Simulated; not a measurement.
## Run report: CH3FS2W, molecular dynamics (part 1 of 2)

The run: molecular dynamics of CH3FS2W. Method and program: RKS PBE-d3bjatm/def2-SVP.

The geometry comes from this level: PBE0-D4/def2-TZVP. Figures and captions count atoms from 1; the log counts them from 0 in places.

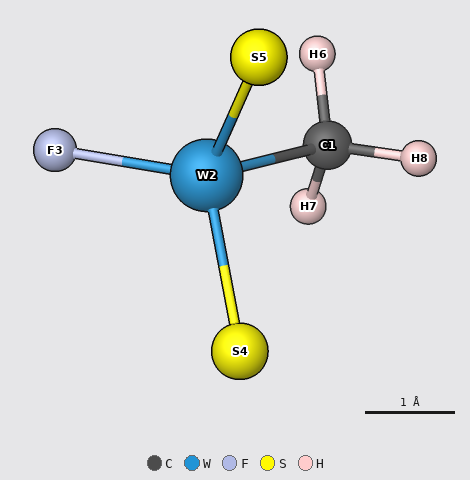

The input geometry (ball-and-stick view, seen at a tilt; atoms are numbered from 1 in the order of the input). Sticks mark near contacts. Bond lengths as drawn: C–H 1.09 to 1.10 Å, C–W 2.09 Å, F–W 1.85 Å and S–W 2.11 Å.

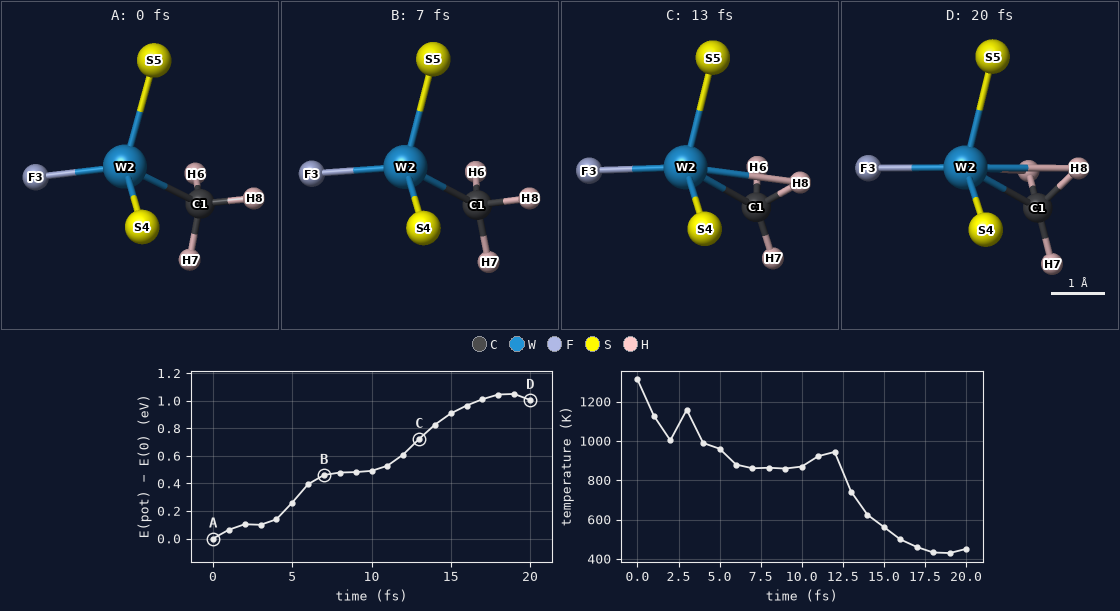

Frames of the molecular dynamics (ball-and-stick, seen at a tilt) above the curves, on which the letters mark them. The trajectory kept here has 21 frames over 20 fs. The temperature starts at 1312 K, ranges from 429 to 1312 K and averages 631 K over the second half. The potential energy ends 1.006 eV above its first value. After an unweighted best fit of the last frame on the first, the root-mean-square displacement is 0.28 Å, and H8 has moved furthest (0.49 Å).

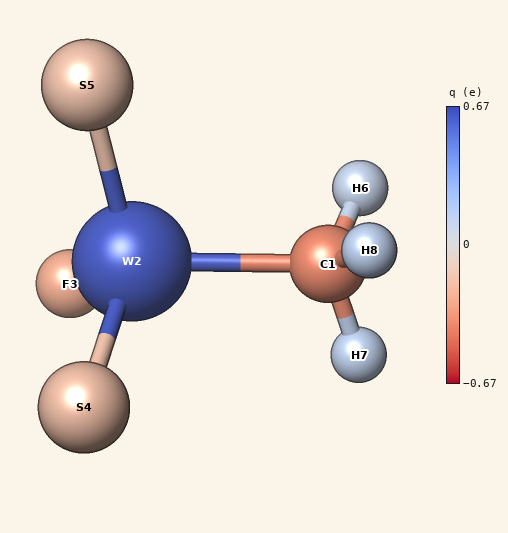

Mulliken charges, as the colour of each atom (ball-and-stick view, seen at a tilt; atoms are numbered from 1 in the order of the input). By element: C −0.40, W +0.64, F −0.29, S −0.17 to −0.16 and H +0.11 to +0.14 e.

These pictures come from the run below.

**Input**
```yaml
crystal:
  periodic: [false, false, false]
  atoms:
    - {symbol: C, position_ang: [-0.900856, -0.157616, 0.636524]}
    - {symbol: W, position_ang: [0.837483, 0.080893, -0.497148]}
    - {symbol: F, position_ang: [2.215851, -0.881538, 0.273467]}
    - {symbol: S, position_ang: [0.293799, -0.591763, -2.427181]}
    - {symbol: S, position_ang: [1.157561, 2.171368, -0.520956]}
    - {symbol: H, position_ang: [-0.702739, 0.202946, 1.651528]}
    - {symbol: H, position_ang: [-1.156250, -1.222289, 0.659047]}
    - {symbol: H, position_ang: [-1.744849, 0.397998, 0.224718]}
basis:
  gaussian: {orbitals: def2-SVP}
hamiltonian: {xc: {name: PBE}, dispersion: d3bjatm}
md: {timestep: 1 fs, n_steps: 20, ensemble: nvt_langevin, temperature: 1500, initial_velocities: maxwell_boltzmann, friction: 0.01, seed: 310}
```

Command:
```bash
dft run in.yaml --threads 4 --pin off --events-out ev --progress --plain --max-ram 10444MiB
```

**Log**
```
Functional definition: PBE
  name "PBE"
  cite "Perdew, Burke & Ernzerhof, Phys. Rev. Lett. 77, 3865 (1996) doi:10.1103/PhysRevLett.77.3865"
  parent pbe
  parameter kappa = 0.804
  parameter beta = 0.06672455060314922
  exchange = pbe_x(kappa = kappa, mu = beta*pi^2/3)
  correlation = pbe_c(beta = beta)
1197 factors; their error is unknown
mean field evaluation 1: about -27273.3333 eV, gradient 6.2e1 eV
mean field evaluation 2: about -27238.5614 eV, gradient 1.3e2 eV
mean field evaluation 4: about -27277.1679 eV, gradient 4.5e1 eV
mean field evaluation 8: about -27282.1515 eV, gradient 4.3e-1 eV
mean field evaluation 16: about -27282.0728 eV, gradient 5.8e-4 eV
mean field -27282.07280389 eV, -1002.5976830898 hartree, gradient 6.7e-6 eV, S^2 0.000000; 0 other end points of the search recorded, 0 dependent functions left out
the calculation of the forces begins
reference -27282.07286522 eV, -1002.5976853437 hartree; 32, 32 occupied and 79, 79 virtual orbitals, 1197 factors
md step     0: t =     0.00 fs  T =  1312.5 K  F+E_penalty+E_count = -27282.32532254 eV  E_kin = 1.357230 eV  (31 SCF iters)
these checks for a lower state are left out or cut short: starts, cluster_reference, orbital_swaps, neighbouring_geometries, increment
1197 factors; their error is unknown
mean field -27282.00879789 eV, -1002.5953309128 hartree, gradient 2.6e-5 eV, S^2 0.000000; 0 other end points of the search recorded, 0 dependent functions left out
[... from here on the field's lines of each further geometry are left out, up to the last ...]
md step     1: t =     1.00 fs  T =  1127.5 K  F+E_penalty+E_count = -27282.26130146 eV  E_kin = 1.165914 eV  (33 SCF iters, 19 dispersion substeps)
md step     2: t =     2.00 fs  T =  1003.0 K  F+E_penalty+E_count = -27282.22123272 eV  E_kin = 1.037138 eV  (35 SCF iters, 19 dispersion substeps)
md step     3: t =     3.00 fs  T =  1158.5 K  F+E_penalty+E_count = -27282.22535154 eV  E_kin = 1.198015 eV  (35 SCF iters, 19 dispersion substeps)
md step     4: t =     4.00 fs  T =   989.3 K  F+E_penalty+E_count = -27282.18564525 eV  E_kin = 1.023038 eV  (35 SCF iters, 19 dispersion substeps)
md step     5: t =     5.00 fs  T =   960.2 K  F+E_penalty+E_count = -27282.06418023 eV  E_kin = 0.992903 eV  (35 SCF iters, 19 dispersion substeps)
md step     6: t =     6.00 fs  T =   879.7 K  F+E_penalty+E_count = -27281.93075315 eV  E_kin = 0.909671 eV  (34 SCF iters, 19 dispersion substeps)
md step     7: t =     7.00 fs  T =   860.7 K  F+E_penalty+E_count = -27281.86396762 eV  E_kin = 0.890075 eV  (34 SCF iters, 19 dispersion substeps)
md step     8: t =     8.00 fs  T =   863.3 K  F+E_penalty+E_count = -27281.84617474 eV  E_kin = 0.892746 eV  (34 SCF iters, 19 dispersion substeps)
md step     9: t =     9.00 fs  T =   859.3 K  F+E_penalty+E_count = -27281.84282352 eV  E_kin = 0.888631 eV  (34 SCF iters, 19 dispersion substeps)
md step    10: t =    10.00 fs  T =   869.5 K  F+E_penalty+E_count = -27281.83397886 eV  E_kin = 0.899137 eV  (35 SCF iters, 19 dispersion substeps)
md step    11: t =    11.00 fs  T =   922.3 K  F+E_penalty+E_count = -27281.79707267 eV  E_kin = 0.953689 eV  (35 SCF iters, 19 dispersion substeps)
md step    12: t =    12.00 fs  T =   944.0 K  F+E_penalty+E_count = -27281.71530444 eV  E_kin = 0.976211 eV  (34 SCF iters, 19 dispersion substeps)
md step    13: t =    13.00 fs  T =   742.5 K  F+E_penalty+E_count = -27281.60255102 eV  E_kin = 0.767791 eV  (34 SCF iters, 19 dispersion substeps)
md step    14: t =    14.00 fs  T =   624.0 K  F+E_penalty+E_count = -27281.49869135 eV  E_kin = 0.645299 eV  (34 SCF iters, 19 dispersion substeps)
md step    15: t =    15.00 fs  T =   561.9 K  F+E_penalty+E_count = -27281.41699937 eV  E_kin = 0.581069 eV  (35 SCF iters, 19 dispersion substeps)
md step    16: t =    16.00 fs  T =   498.8 K  F+E_penalty+E_count = -27281.35972393 eV  E_kin = 0.515827 eV  (35 SCF iters, 19 dispersion substeps)
md step    17: t =    17.00 fs  T =   460.3 K  F+E_penalty+E_count = -27281.31370501 eV  E_kin = 0.476005 eV  (35 SCF iters, 19 dispersion substeps)
md step    18: t =    18.00 fs  T =   432.3 K  F+E_penalty+E_count = -27281.27974394 eV  E_kin = 0.447015 eV  (34 SCF iters, 19 dispersion substeps)
md step    19: t =    19.00 fs  T =   429.5 K  F+E_penalty+E_count = -27281.27571957 eV  E_kin = 0.444099 eV  (34 SCF iters, 19 dispersion substeps)
the calculation of the forces begins
reference -27281.07143571 eV, -1002.5608834879 hartree; 32, 32 occupied and 79, 79 virtual orbitals, 1197 factors
1197 factors; their error is unknown
mean field evaluation 192: about -27278.8021 eV, gradient 3.1e1 eV
mean field -27281.07137256 eV, -1002.5608811673 hartree, gradient 1.6e-5 eV, S^2 0.000000; 1 other end points of the search recorded, 0 dependent functions left out
the calculation of the forces begins
reference -27281.07143571 eV, -1002.5608834879 hartree; 32, 32 occupied and 79, 79 virtual orbitals, 1197 factors
md step    20: t =    20.00 fs  T =   450.4 K  F+E_penalty+E_count = -27281.31958982 eV  E_kin = 0.465744 eV  (34 SCF iters, 19 dispersion substeps)
Total energy: -27281.31965297 eV, -1002.5700053040 hartree
Atom 0 at    -0.844652    -0.380133     0.610706 Å, force    -0.266741     1.929120    -0.488019 eV/Å
Atom 1 at     0.829533     0.031240    -0.486558 Å, force     2.746993    -1.042328    -0.770192 eV/Å
Atom 2 at     2.457124    -0.765403     0.435499 Å, force    -2.538434     1.019594    -1.669048 eV/Å
Atom 3 at     0.249980    -0.643482    -2.531917 Å, force     0.734049     0.591250     1.971041 eV/Å
Atom 4 at     1.111552     2.209381    -0.501091 Å, force    -0.465156    -1.220832     0.050629 eV/Å
Atom 5 at    -0.522471     0.081614     1.551758 Å, force     0.131779    -0.553674     1.208875 eV/Å
Atom 6 at    -1.488275    -1.299970     0.649407 Å, force     0.301583     0.765528    -0.169169 eV/Å
Atom 7 at    -1.258877     0.656478     0.247895 Å, force    -0.644072    -1.488659    -0.134118 eV/Å
Dipole moment:    -0.483135    -0.097219     0.340489 e Å
```

**Trajectory as extended XYZ (Å, eV, eV/Å), 21 frames, from step=0 to step=20**
```
8
Properties=species:S:1:pos:R:3:forces:R:3 step=0 time_fs=0.0 energy=-27282.32532 temperature=1312.5
C    -0.9009   -0.1576    0.6365    0.3018   0.0688  -0.2367
W     0.8375    0.0809   -0.4971   -0.3212  -0.2994   0.5796
F     2.2159   -0.8815    0.2735    0.6420  -0.4187   0.3152
S     0.2938   -0.5918   -2.4272   -0.2521  -0.2463  -0.8915
S     1.1576    2.1714   -0.5210    0.1221   0.9485  -0.0665
H    -0.7027    0.2029    1.6515    0.1052   0.1922   0.5047
H    -1.1562   -1.2223    0.6590   -0.1257  -0.5365  -0.0006
H    -1.7448    0.3980    0.2247   -0.4721   0.2915  -0.2042
8
Properties=species:S:1:pos:R:3:forces:R:3 step=1 time_fs=1.0 energy=-27282.26130 temperature=1127.5
C    -0.8904   -0.1711    0.6367    0.8628  -0.2579  -0.5030
W     0.8366    0.0806   -0.4974    0.0917  -0.6134   0.4546
F     2.2311   -0.8732    0.2831    0.3383  -0.2084   0.1166
S     0.2917   -0.5926   -2.4365   -0.1749  -0.1605  -0.6239
S     1.1521    2.1745   -0.5164    0.0671   0.8601  -0.0553
H    -0.7056    0.1906    1.6301    0.1916   0.5499   1.2064
H    -1.1997   -1.2038    0.6809   -0.1045  -1.1628  -0.0234
H    -1.6965    0.3600    0.1904   -1.2721   0.9930  -0.5721
8
Properties=species:S:1:pos:R:3:forces:R:3 step=2 time_fs=2.0 energy=-27282.22123 temperature=1003.0
C    -0.8807   -0.1847    0.6352    0.7163  -0.5105  -0.6332
W     0.8355    0.0799   -0.4974    0.4821  -0.8999   0.3470
F     2.2473   -0.8660    0.2912    0.0406  -0.0087  -0.0771
S     0.2899   -0.5933   -2.4454   -0.1004  -0.0830  -0.3798
S     1.1480    2.1774   -0.5130    0.0171   0.7678  -0.0429
H    -0.7042    0.1798    1.6216    0.1616   0.7496   1.4162
H    -1.2454   -1.1989    0.7009    0.0172  -1.2036  -0.0582
H    -1.6658    0.3362    0.1462   -1.3344   1.1882  -0.5720
8
Properties=species:S:1:pos:R:3:forces:R:3 step=3 time_fs=3.0 energy=-27282.22535 temperature=1158.5
C    -0.8707   -0.1979    0.6333   -0.1502  -0.5356  -0.5406
W     0.8346    0.0789   -0.4975    0.8512  -1.1767   0.2704
F     2.2644   -0.8595    0.3013   -0.2703   0.1931  -0.2801
S     0.2886   -0.5936   -2.4546   -0.0264  -0.0124  -0.1501
S     1.1446    2.1798   -0.5110   -0.0239   0.6843  -0.0313
H    -0.6988    0.1690    1.6317    0.0198   0.7119   0.9775
H    -1.2979   -1.2028    0.7194    0.3041  -0.7770  -0.1317
H    -1.6551    0.3241    0.0972   -0.7044   0.9124  -0.1140
8
Properties=species:S:1:pos:R:3:forces:R:3 step=4 time_fs=4.0 energy=-27282.18565 temperature=989.3
C    -0.8609   -0.2114    0.6312   -1.2535  -0.3546  -0.1523
W     0.8336    0.0776   -0.4980    1.1855  -1.4098   0.2487
F     2.2812   -0.8544    0.3123   -0.5757   0.3850  -0.4827
S     0.2871   -0.5938   -2.4634    0.0396   0.0448   0.0431
S     1.1416    2.1818   -0.5096   -0.0571   0.6014  -0.0232
H    -0.6966    0.1597    1.6581   -0.1572   0.5039   0.0787
H    -1.3509   -1.2097    0.7401    0.6734  -0.2253  -0.2488
H    -1.6584    0.3189    0.0478    0.1450   0.4546   0.5364
8
Properties=species:S:1:pos:R:3:forces:R:3 step=5 time_fs=5.0 energy=-27282.06418 temperature=960.2
C    -0.8528   -0.2261    0.6296   -2.1555  -0.1526   0.3024
W     0.8325    0.0759   -0.4989    1.4534  -1.5914   0.2625
F     2.2972   -0.8501    0.3226   -0.8520   0.5504  -0.6668
S     0.2849   -0.5938   -2.4713    0.0977   0.0888   0.1999
S     1.1388    2.1834   -0.5087   -0.0869   0.5181  -0.0170
H    -0.6945    0.1576    1.6857   -0.2889   0.2581  -0.7814
H    -1.4007   -1.2175    0.7612    1.0314   0.2658  -0.3688
H    -1.6627    0.3196    0.0052    0.8009   0.0628   1.0692
```

Run time: the run behind this (8 atoms in its input) took 26 s (wall time) on 4 threads of Arm Neoverse V2. The host was shared with other jobs. The program was a development build.
